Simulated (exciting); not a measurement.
Two BSE runs for the O K edge of LiLuO2, space group I4_1/amd. Run A: exciting, all-electron LAPW+lo, LDA, exchange and screened direct term (singlet BSE), 3×3×4 shifted k points, 42 conduction bands, |G+q| up to 3 bohr⁻¹, full RPA screening with nempty = 71, Lorentzian half width 0.45 eV. Run B differs in one setting: k mesh, kernel cutoff, basis, band set, screening or width.

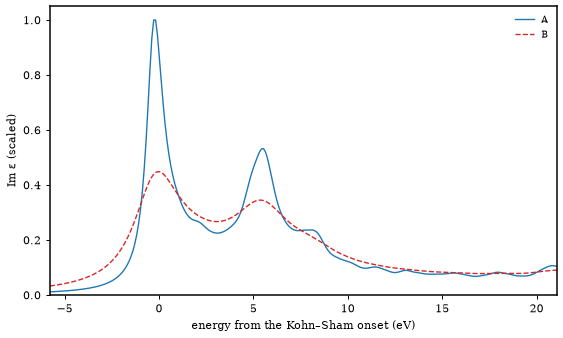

Energy from the Kohn–Sham onset, core level to the lowest empty state found on the meshes used; one zero for both, scaled to A's maximum.

Q: Which is the likeliest?

The half width (eV) from 0.45 to 1.35. Against run A the r.m.s. difference is 36 %. The highest maximum lies at -0.1 eV (0.45), against -0.3 eV (1.00). Only the width of each line changes; the area stays. A table step wider than the lines misses their tops. Other settings could leave a like mark; this is the change that was made.

Wall times in the study that this comes from, which may hold more runs than are used here (exciting, LDA, LAPW, LiLuO2, 8 atoms), on shared hosts:

| run | k-mesh | empty bands | hardware | runs | wall time |
| --- | --- | --- | --- | --- | --- |
| SCF | 3×3×5 | – | 4 MPI ranks of Arm Neoverse V1 | 2 | 81 to 93 s each |
| core-level BSE | 3×3×4 | 42 | 4 MPI ranks of Arm Neoverse V1 | 1 | 44 min |
| core-level BSE, from stored matrix elements | 3×3×4 | 42 | 4 threads of Arm Neoverse V1 | 1 | 18 s |

Each time is that of one step. Some steps read the files of earlier runs, which need not all be listed here.

[Hosts, paths, dates, database ids (printed as entryN), source tags and the programs' standing remarks are cut or masked in the printed files.]
